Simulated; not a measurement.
# Charge state −1 of Sc_Ca in CaO (Fm-3m), part 2 of 2

One charge state (−1) of a substitutional impurity in CaO (Fm-3m), run in a cell of 54 host atoms with 1 Ca taken out and 1 Sc put in.

Plane-wave PAW DFT, r2SCAN; relaxation and single points of a defect supercell at fixed charge in a uniform background.

So far: Set-up; Geometry, r2SCAN.

### Step 3. Single point

Level of this step: plane-wave PAW DFT, r2SCAN; single point of a charged defect supercell on the structure relaxed with r2SCAN; PAW set soft_1.

The relaxed structure is kept and the sampling changed to a 2×2×2 shifted mesh. This run also reports how far each state near the gap is spread.

The sampling is now a 2×2×2 shifted mesh.

File qm1.point/input.yaml:

```yaml
crystal:
  checkpoint: "../qm1.relax.run"
  host: checkpoint
total_charge: -1
basis:
  ecutwfc: 500
  xc_grid: 2
hamiltonian:
  xc: r2scan
  pseudopotentials: { kind: paw, paw: { folder: soft_1 } }
kpoints:
  mp_grid: { grid: [2, 2, 2], shift: [0.5, 0.5, 0.5] }
scf:
  occupations: { method: fermi_dirac, width: 0.01 }
  max_iter: 80
output:
  forces: true
  eigenvalues: true
  charged_corrections:
    epsilon: 3.85
    static_epsilon: 16.67
    defect_position: [0.666667, 0.666667, 0.333333]
  eigenstates: { localisation: true }
  populations: true
  band_densities: [{ bands: [v1, v1] }, { bands: [c1, c1] }]
  write_density: true
  write_potential: true
  volumetric_format: npy
  elf: true
checkpoint:
  read: "../qm1.relax.run"
  write: "../qm1.point.run"
  compress: false
  write_wavefunctions: false
  write_every: 100000
```

On the command line:

```bash
$ dft run input.yaml --threads 4 --pin off --max-ram 15073MiB --backend cpu --events-out ev --progress --plain --runs-dir out
```

Numbers of over 12 decimals in the logs are rounded to 6 here.

Log:

```text
[...]
crystal.checkpoint: the structure is that of <dir>, a `relax` run, at its step 9: its result, under r2scan at a charge of -1 e; 54 atoms read, 0 with a starting moment; crystal.structure_sha256 for this input is
[...]
Crystal: 54 atoms, lattice volume = 744.345 Å³
Basis set: ecut = 500 eV, 18883 PW (Γ), exchange–correlation on 150×150×150 points (8 copies of the dense FFT grid, shifted against one another)
Bands: 271, of which v1, the nominal top of the filled ones, is band 217 counted from 1 (216 counted from 0)
Symmetry: 1 space group operations
[...]
k-points: 4 of 8 (time reversal used)
[...]
Stability of the state it starts from, as read at its close in the unpolarized treatment: not read negative (Ritz values of 1 − χ₀K, real part plus size of imaginary part, from 1.1 to 3.1, by its mixing steps under no symmetry)
[...]
SCF iter   8: F=-64946.904224 eV  HF=-64946.904224 eV  |F-HF|=4.84e-8  |Δ(HF+E_count)|=   1.04e-7  Δρ=3.40e-6  dr2=6.84e-8  dr2_τ=7.74e-9  ethr=2.30e-11  ⟨swp⟩=21.5  Hψ=8694  notcnv=0
SCF 1 converged in 8 iterations: F = -64946.904224 eV  dr2 = 6.84e-8
[...]
SCF converged after 8 iterations
Free energy (F): -64946.904224 eV
[...]
Internal energy: -64946.901230 eV  (E = F + TS)
E sigma→0 (E₀):  -64946.902727 eV
Entropy (-TS):   -0.002994 eV (-0.055 meV/atom)
Fermi energy:    11.931311 eV
[...]
--- Forces (eV/Å), atoms counted from 1 ---
  atom   1  Ca     0.04365401    -0.07061887     0.02398009
  atom   2  O     -0.02259260     0.01351781    -0.01401175
  [... 6 atoms left out ...]
  atom   9  Ca    -0.07336109     0.07680376     0.13389581
  [... 11 atoms left out ...]
  atom  21  Ca     0.07529421    -0.07227441    -0.13557071
  [... 6 atoms left out ...]
  atom  28  O     -0.06920015     0.07318603     0.08906466
  [... 3 atoms left out ...]
  atom  32  O      0.08450967    -0.03176008     0.08038910
  [... 1 atom left out ...]
  atom  34  O     -0.08790411    -0.07678905     0.06776204
  [... 2 atoms left out ...]
  atom  37  Ca    -0.13569970    -0.07683546     0.07115120
  [... 6 atoms left out ...]
  atom  44  O      0.08653518     0.07488563    -0.06945909
  [... 1 atom left out ...]
  atom  46  O     -0.08363469     0.03111098    -0.08187985
  [... 3 atoms left out ...]
  atom  50  O      0.06829810    -0.07235590    -0.09242022
  atom  51  Sc     0.00368363     0.00101274    -0.00498058
  [... 3 atoms left out ...]
  max |Σ_I F_I| component: 2.34e-2 eV/Å
--- Charged-cell corrections in eV (Makov–Payne, q = -1.000 e, ε = 3.850 of the electrons, 16.670 with the ions) ---
[...]
E_corr1          = +0.595995  (monopole, q²α_M/2εL)
  F Makov-Payne    = n/a  (the rows are of the electrons' constant alone; dft place-levels tells what screens the charge)
[...]
--- Band table (eV) ---
[...]
[... further k-points left out ...]
--- Löwdin populations: 54 sites ---
  site symbol       q [e]
     0     Ca      8.3353
     1      O      7.3659
  [... 6 atoms left out ...]
     8     Ca      8.3315
  [... 11 atoms left out ...]
    20     Ca      8.3315
  [... 6 atoms left out ...]
    27      O      7.2425
  [... 3 atoms left out ...]
    31      O      7.2335
  [... 1 atom left out ...]
    33      O      7.2423
  [... 2 atoms left out ...]
    36     Ca      8.3315
  [... 6 atoms left out ...]
    43      O      7.2421
  [... 1 atom left out ...]
    45      O      7.2336
  [... 3 atoms left out ...]
    49      O      7.2426
    50     Sc     10.0582
  [... 3 atoms left out ...]
  spilling = 0.021002 (of n_electrons = 434.000000)
--- Band densities, each state counted as filled ---
  window                                       electrons  max residual (eV)  cut levels
  bands: [v1, v1]                               2.000000             2.7e-9           0
  bands: [c1, c1]                               2.000000             2.4e-4           0
```

It took 79 s on 4 threads of Intel Xeon Platinum 8259CL at 2.50GHz (Skylake/Cascade Lake), shared host; peak memory 4.9 GiB.

The column dr2 measures how far the density is from self-consistency, as an energy; F and HF (Harris–Foulkes) agree once it is small.

Under r2SCAN at a 2×2×2 shifted mesh the largest force component on this structure is 0.15 eV/Å, so it isn't at rest in these settings.

From eigenstates.tsv, first k-point; energies on the run's zero. The participation number counts the atoms that a state is spread over, of 54; bands count from 0.

```
spin  band  energy (eV)  occupation  participation  largest share on  share
both   211        7.031        2.00           21.5               O30   0.09
both   212        7.052        2.00           19.1               O26   0.09
both   213        7.167        2.00           25.7               O26   0.06
both   214        7.311        2.00           26.6               O26   0.05
both   215        7.313        2.00           26.5               O26   0.05
both   216       11.907        1.83           21.4              Sc51   0.18
both   217       11.956        0.16           23.8              Sc51   0.16
both   218       11.982        0.01           21.0              Sc51   0.18
both   219       12.478        0.00           32.6              Sc51   0.10
both   220       12.480        0.00           37.5              Sc51   0.08
both   221       12.487        0.00           33.9              Sc51   0.10
```

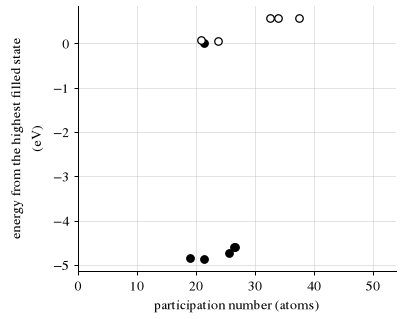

States next to the filling edge at the first k-point: energy against spread. Filled marks are occupied, open marks empty.

Löwdin populations of the atoms near the centre, and their excess over far atoms of the same element, which can also hold differences between inequivalent host sites (the log counts sites from 0):

```
atom  distance from the centre (Å)  electrons  excess
Sc51                          0.00     10.058       -
 O32                          2.24      7.233  -0.133
 O46                          2.24      7.234  -0.133
 O50                          2.27      7.243  -0.124
 O34                          2.27      7.242  -0.124
 O44                          2.27      7.242  -0.124
 O28                          2.27      7.242  -0.124
Ca37                          3.37      8.331  -0.005
```

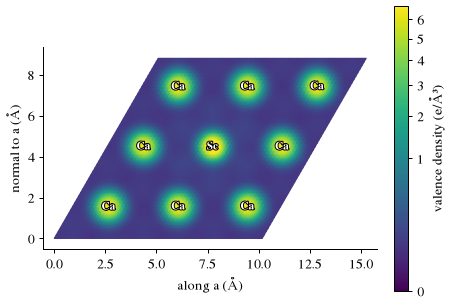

Valence density in the ac plane at fractional y = 0.667, through the centre, with atoms of Ca and Sc within 0.45 Å of it. It is the smooth field of the valence electrons, not physical close to the nuclei. The colour scale is stretched toward low values.

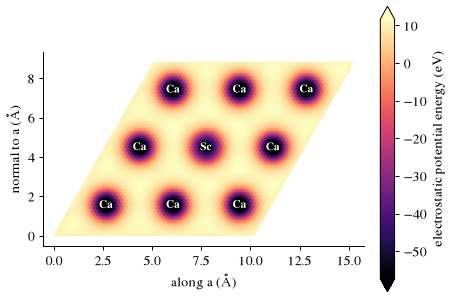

Electrostatic potential energy in the ac plane at fractional y = 0.667, through the centre, with atoms of Ca and Sc within 0.45 Å of it. With pseudopotentials it is smooth inside the atoms' cores, unlike the true potential.

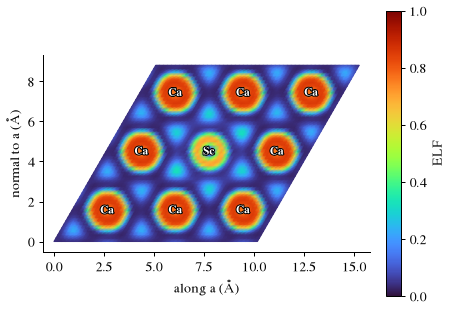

ELF in the ac plane at fractional y = 0.667, through the centre, with atoms of Ca and Sc within 0.45 Å of it. It is the smooth field of the valence electrons, not physical close to the nuclei.

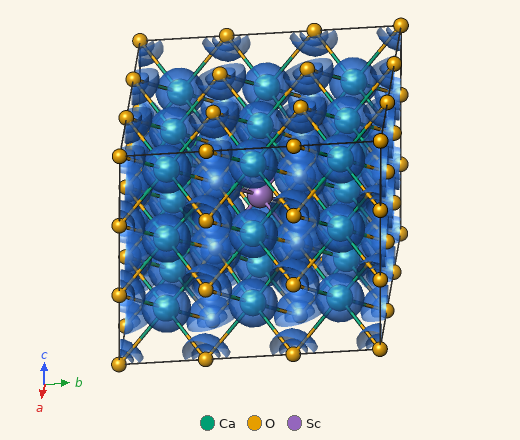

Surface of ELF = 0.79. Bonds to atoms that aren't drawn are left out.

From the caveats of place-levels on the r2SCAN run of this state at a 2×2×2 shifted mesh, each cut to its opening words:

- charge −1: it parts from the run at its places by a charge that spreads by about 3.5 Å along one vector (1.4 Å or more is wide), by its potential at epsilon 3.85, taken [...]
- charge −1: a band-filling correction moves a carrier to the host's band edge, which changes its energy by -0.199 eV
- charge −1: its alignment with the host at atomic sites is doubtful: the cell is too small to show whether the defect's potential has decayed: take a larger one
- charge −1: the host's ions (past the first shell or, of a walk that freed a part, those that it held) aren't shown at rest: they stand up to 0.022 Å off their sites, 0.24 [...]

### Step 4. Summary of results

```json
{
 "charge": "−1",
 "total moment": "none, the run has no spin polarisation",
 "energy gained in the first finished relaxation of this state as set up": "0.82 eV, from the randomly displaced start",
 "largest displacement from the ideal sites": "0.16 Å",
 "neighbours of Sc51": "O 2.24, O 2.24, O 2.27, O 2.27, O 2.27, O 2.27 Å",
 "move of Sc51 off its site": "0.00 Å",
 "states at the filling edge": "filled in part"
}
```

In words: At charge −1 the cell relaxes by 0.82 eV from its start (a figure that depends in part on that start) in its first finished relaxation; after the last one (r2SCAN) atoms stand up to 0.16 Å from the ideal sites. place-levels (r2SCAN) holds charge −1 at 0 μB (lowest) and 2 μB (0.24 eV over the lowest), and puts (0/−1) at 4.23 eV (with band filling) (no change of the lowest state) above the valence top, with a gap of 4.20 eV. The energy fell by 0.816 eV from the randomly displaced start; against the sites as typed, O32 ends farthest off, by 0.16 Å, once the mean shift is taken out. Against a neutral run at the same places, place-levels reads the difference in charge as wide (3.48 Å where it is widest against the cell, wide from 1.44 Å); the carrier so read can be that of either run. Under r2SCAN at a 2×2×2 shifted mesh, some levels at the filling edge are filled in part, under a smearing of 0.01 eV. Under r2SCAN at a 2×2×2 shifted mesh, the place-levels run that reads this state adds a band-filling term of -0.20 eV, which it does where it finds carriers beyond a band edge of the host. What this leaves open: r2SCAN makes the gap too small and tends to spread out bound carriers; force components of up to 0.15 eV/Å remain in a run at the final settings.

[Logs are printed without paths, hosts, clocks, repeated set-up lines and the standing remarks that a program may print on its own settings, such as how far it seeks lower states.]

[Hosts, paths, dates, database ids (printed as entryN), source tags and the programs' standing remarks are cut or masked in the printed files.]

[A defect's name tells the site on which it was built; relaxed atoms can leave that site.]

[For some hosts the program warned that the k-mesh of the response run may be too coarse for force constants and the static dielectric constant; such warnings are not shown here.]
